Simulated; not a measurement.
# NH2Cl (triplet): correlated methods under varied settings at distance Cl1–H2 along a hydrogen transfer = 1.565 Å

What do other methods and options give for NH2Cl (triplet) at this geometry, and how long do they take?

Method: the settings change from run to run; program: unnamed code, Gaussian basis.

5 further runs of the same task are left out: 5 that didn't finish.

**1. The system**

The geometry derives from fragments relaxed apart (PBE0/def2-TZVP) and kept rigid, so it is no stationary point. A hydrogen atom is moved between rigid fragments.

4 atoms, charge 0, spin multiplicity 3.

Atoms are counted from 1 here; the program's logs count them from 0.

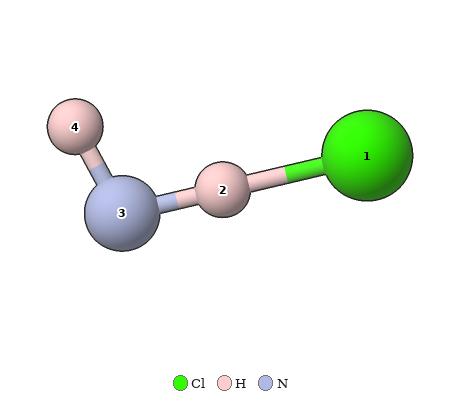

The structure; chlorine green, hydrogen pink, nitrogen light blue; atoms are numbered from 1 in the order of the file.

Coordinates:

```xyz
4

Cl   -0.8098    0.0197    0.0000
H     0.7552    0.0197    0.0000
N     1.8432    0.0197    0.0000
H     2.1123   -0.9846    0.0000
```

**2. MRCISD+Q(8,5)/6-31G**

Input file in.yaml:

```yaml
crystal:
  periodic: [false, false, false]
  atoms:
    - {symbol: Cl, position_ang: [-0.809753, 0.019664, 0.000000]}
    - {symbol: H, position_ang: [0.755247, 0.019664, 0.000000]}
    - {symbol: N, position_ang: [1.843247, 0.019664, 0.000000]}
    - {symbol: H, position_ang: [2.112329, -0.984563, 0.000000]}
basis:
  gaussian: {orbitals: 6-31G}
magnetization: {spin_polarized: false, initial_magnetization: 2}
correlation: {method: fic_mrcisd_q, electrons: all, active_space: {window: {electrons: 8, orbitals: 5}}}
```

Run with:

```sh
$ dft run in.yaml --threads 1 --pin off --events-out ev --progress --plain --max-ram 2393MiB
```

Output, shortened:

```text
Functional definition: HF
  name "HF"
  cite "Fock, Z. Phys. 61, 126 (1930) doi:10.1007/BF01340294"
  parent pbe
[...]
336 factors; integrals over basis functions are off by at most 2.9e-4 eV
[...]
mean field -14011.98815163 eV, -514.9310669056 hartree, gradient 2.6e-6 eV, S^2 2.000000; 20 other end points of the search recorded, 0 dependent functions left out
reference -14011.98815163 eV, -514.9310669056 hartree; 14, 12 occupied and 12, 14 virtual orbitals, 336 factors
state -14012.00143376 eV, -514.9315550150 hartree
contracted CI cycle   1: correlation 0.00000000 eV, 0.0000000000 hartree, residual 1.79e1 eV
contracted CI cycle   2: correlation -3.85783775 eV, -0.1417729224 hartree, residual 3.26e0 eV
contracted CI cycle   3: correlation -4.04714225 eV, -0.1487297343 hartree, residual 8.21e-1 eV
contracted CI cycle   4: correlation -4.05823014 eV, -0.1491372070 hartree, residual 1.79e-1 eV
contracted CI cycle   5: correlation -4.05873513 eV, -0.1491557649 hartree, residual 4.83e-2 eV
contracted CI cycle   6: correlation -4.05876852 eV, -0.1491569919 hartree, residual 1.21e-2 eV
contracted CI cycle   7: correlation -4.05877163 eV, -0.1491571061 hartree, residual 4.74e-3 eV
contracted CI cycle   8: correlation -4.05877207 eV, -0.1491571224 hartree, residual 1.91e-3 eV
state -14012.00143376 eV, -514.9315550150 hartree; corrected -14016.33938865 eV, -515.0909719169 hartree
WARN: 1 active orbitals are nearly empty or full. The corrections depend on them more than the energy does, and are more stable in an active space without them
Total energy: -14016.33938865 eV, -515.0909719169 hartree
```

It took 1.6 s on 1 thread of Arm Neoverse V2, shared host.

From the report: 12 determinants; active occupations 2.00, 2.00, 2.00, 1.00, 1.00. The report marks this result as in doubt.

**3. CCSD on ROHF/6-31G**

Changes to in.yaml since step 2:

```diff
@@ -10,2 +10,3 @@
 magnetization: {spin_polarized: false, initial_magnetization: 2}
-correlation: {method: fic_mrcisd_q, electrons: all, active_space: {window: {electrons: 8, orbitals: 5}}}
+correlation: {method: ccsd, electrons: outside_noble_gas}
+output: {forces: true}
```

Same command.

Output, shortened:

```text
Functional definition: HF
  name "HF"
  cite "Fock, Z. Phys. 61, 126 (1930) doi:10.1007/BF01340294"
  parent pbe
[...]
336 factors; integrals over basis functions are off by at most 2.9e-4 eV
[...]
mean field -14011.98815163 eV, -514.9310669056 hartree, gradient 2.6e-6 eV, S^2 2.000000; 22 other end points of the search recorded, 0 dependent functions left out
[...]
determinant -14011.98815163 eV, -514.9310669056 hartree, with singles and doubles -14016.25437488 eV, -515.0878477184 hartree
determinant -14011.13885035 eV, -514.8998556595 hartree, with singles and doubles -14014.86840524 eV, -515.0369142737 hartree
determinant -14011.10029405 eV, -514.8984387414 hartree, with singles and doubles -14014.80636622 eV, -515.0346343817 hartree
determinant -14009.72378323 eV, -514.8478529017 hartree, with singles and doubles -14013.67577005 eV, -514.9930857386 hartree
[...]
6 core orbitals not correlated: weight in the atoms' cores, before any rotation towards them, 1.000 or more for the frozen orbitals, at most 0.000 for the correlated occupied ones
reference -14011.98815163 eV, -514.9310669056 hartree; 8, 6 occupied and 12, 14 virtual orbitals, 336 factors
second order -3.52187231 eV of doubles, -0.17084953 eV of singles
cycle   1  -4.26559057 eV  change    6.3e-4 eV  update   2.7e-3
[...]
cycle  15  -4.26751905 eV  change   -2.4e-7 eV  update   3.3e-7
[...]
Total energy: -14016.25567068 eV, -515.0878953380 hartree
Atom 0 at    -0.809753     0.019664     0.000000 Å, force    -1.807872    -0.190432    -0.000000 eV/Å
Atom 1 at     0.755247     0.019664     0.000000 Å, force    -0.229096     0.714254     0.000000 eV/Å
Atom 2 at     1.843247     0.019664     0.000000 Å, force     1.682423    -0.211090     0.000000 eV/Å
Atom 3 at     2.112329    -0.984563     0.000000 Å, force     0.354545    -0.312732    -0.000000 eV/Å
Dipole moment:     0.380021    -0.375614     0.000000 e Å
```

Wall time 2.7 s (1 thread of Arm Neoverse V2, shared host).

From the report: correlation -4.2675 eV; T1 0.034; largest double amplitude 0.06.

**4. MP2 on UHF/cc-pVDZ**

Changes to in.yaml since step 3:

```diff
@@ -8,5 +8,5 @@
 basis:
-  gaussian: {orbitals: 6-31G}
-magnetization: {spin_polarized: false, initial_magnetization: 2}
-correlation: {method: ccsd, electrons: outside_noble_gas}
+  gaussian: {orbitals: cc-pVDZ}
+magnetization: {spin_polarized: true, initial_magnetization: 2}
+correlation: {method: mp2, electrons: outside_noble_gas}
 output: {forces: true}
```

Same command.

Output, shortened:

```text
Functional definition: HF
  name "HF"
  cite "Fock, Z. Phys. 61, 126 (1930) doi:10.1007/BF01340294"
  parent pbe
[...]
420 factors; integrals over basis functions are off by at most 1.5e-3 eV
[...]
mean field -14014.17038010 eV, -515.0112623229 hartree, gradient 3.0e-6 eV, S^2 2.046268; 11 other end points of the search recorded, 0 dependent functions left out
6 core orbitals not correlated: weight in the atoms' cores, before any rotation towards them, 1.000 or more for the frozen orbitals, at most 0.000 for the correlated occupied ones
reference -14014.17038010 eV, -515.0112623229 hartree; 8, 6 occupied and 28, 30 virtual orbitals, 420 factors
second order -7.37738504 eV of doubles, -0.00000000 eV of singles
[...]
Total energy: -14021.54776514 eV, -515.2823762226 hartree
Atom 0 at    -0.809753     0.019664     0.000000 Å, force    -0.485955    -0.267205    -0.000000 eV/Å
Atom 1 at     0.755247     0.019664     0.000000 Å, force    -1.187020     0.555146     0.000000 eV/Å
Atom 2 at     1.843247     0.019664     0.000000 Å, force     1.762364    -0.231718     0.000000 eV/Å
Atom 3 at     2.112329    -0.984563     0.000000 Å, force    -0.089388    -0.056223    -0.000000 eV/Å
Dipole moment:     0.398972    -0.306556     0.000000 e Å
```

Wall time 1.4 s (1 thread of Arm Neoverse V2, shared host).

From the report: ⟨S²⟩ of the determinant 2.046 (pure triplet: 2.00).

**5. BCCD(T) on ROHF/def2-mTZVP**

Changes to in.yaml since step 4:

```diff
@@ -8,5 +8,5 @@
 basis:
-  gaussian: {orbitals: cc-pVDZ}
-magnetization: {spin_polarized: true, initial_magnetization: 2}
-correlation: {method: mp2, electrons: outside_noble_gas}
-output: {forces: true}
+  gaussian: {orbitals: def2-mTZVP}
+magnetization: {spin_polarized: false, initial_magnetization: 2}
+correlation: {method: bccd_t, electrons: outside_noble_gas, diis_vectors: 1}
+scf: {lower_state_search: full}
```

Launched as before.

Output, shortened:

```text
Functional definition: HF
  name "HF"
  cite "Fock, Z. Phys. 61, 126 (1930) doi:10.1007/BF01340294"
  parent pbe
[...]
412 factors; integrals over basis functions are off by at most 1.2e-3 eV
[...]
mean field -14013.97552898 eV, -515.0041016761 hartree, gradient 6.6e-6 eV, S^2 2.000000; 24 other end points of the search recorded, 0 dependent functions left out
[...]
determinant -14013.97552898 eV, -515.0041016761 hartree, with singles and doubles -14022.76340155 eV, -515.3270500365 hartree
determinant -14013.16354859 eV, -514.9742619473 hartree, with singles and doubles -14021.55416776 eV, -515.2826115145 hartree
determinant -14013.12824830 eV, -514.9729646856 hartree, with singles and doubles -14021.49962489 eV, -515.2806071010 hartree
determinant -14011.50637645 eV, -514.9133619945 hartree, with singles and doubles -14019.78400537 eV, -515.2175592464 hartree
determinant -14011.45547537 eV, -514.9114914143 hartree, with singles and doubles -14020.05282983 eV, -515.2274383631 hartree
determinant -14011.18641356 eV, -514.9016035749 hartree, with singles and doubles -14019.69853503 eV, -515.2144182693 hartree
6 core orbitals not correlated: weight in the atoms' cores, before any rotation towards them, 1.000 or more for the frozen orbitals, at most 0.000 for the correlated occupied ones
reference -14013.97552898 eV, -515.0041016761 hartree; 8, 6 occupied and 33, 35 virtual orbitals, 412 factors
second order -7.73261447 eV of doubles, -0.24056882 eV of singles
cycle   1  -8.79044042 eV  change   -2.6e-3 eV  update   1.1e-2
[...]
cycle  34  -8.78612117 eV  change   -3.7e-6 eV  update   1.7e-5
perturbative correction -0.20424681 eV, -0.0075059319 hartree
Total energy: -14022.96589696 eV, -515.3344916055 hartree
```

It took 9 s on 1 thread of Arm Neoverse V2, shared host.

From the report: correlation -8.9904 eV; largest double amplitude 0.04.

**6. All runs side by side**

Where basis and cores are those of an earlier UCCSDT(Q)/cc-pVDZ run (-14022.7042 eV), and the state is the same kind, the miss against it is given. † marks a result that the program doubts.

| level | correlated | functions | energy (eV) | from UCCSDT(Q) (meV) | time |
| --- | --- | --- | --- | --- | --- |
| MRCISD+Q(8,5)/6-31G † | all | 26 | -14016.3394 |  | 1.6 s |
| CCSD on ROHF/6-31G | outside noble gas | 26 | -14016.2557 |  | 2.7 s |
| MP2 on UHF/cc-pVDZ | outside noble gas | 42 | -14021.5478 | 1156.4 | 1.4 s |
| BCCD(T) on ROHF/def2-mTZVP | outside noble gas | 47 | -14022.9659 |  | 9 s |

**7. Results**

| quantity | value |
| --- | --- |
| runs | 4 |
| quickest | MP2 on UHF/cc-pVDZ, 1.4 s |
| slowest | BCCD(T) on ROHF/def2-mTZVP, 9 s |

**Reading.** Total energies in different bases, with other cores or another treatment of relativity can't be set against each other. BCCD(T) on ROHF/def2-mTZVP took 6 times as long as MP2 on UHF/cc-pVDZ; the jobs differ in more than the method.
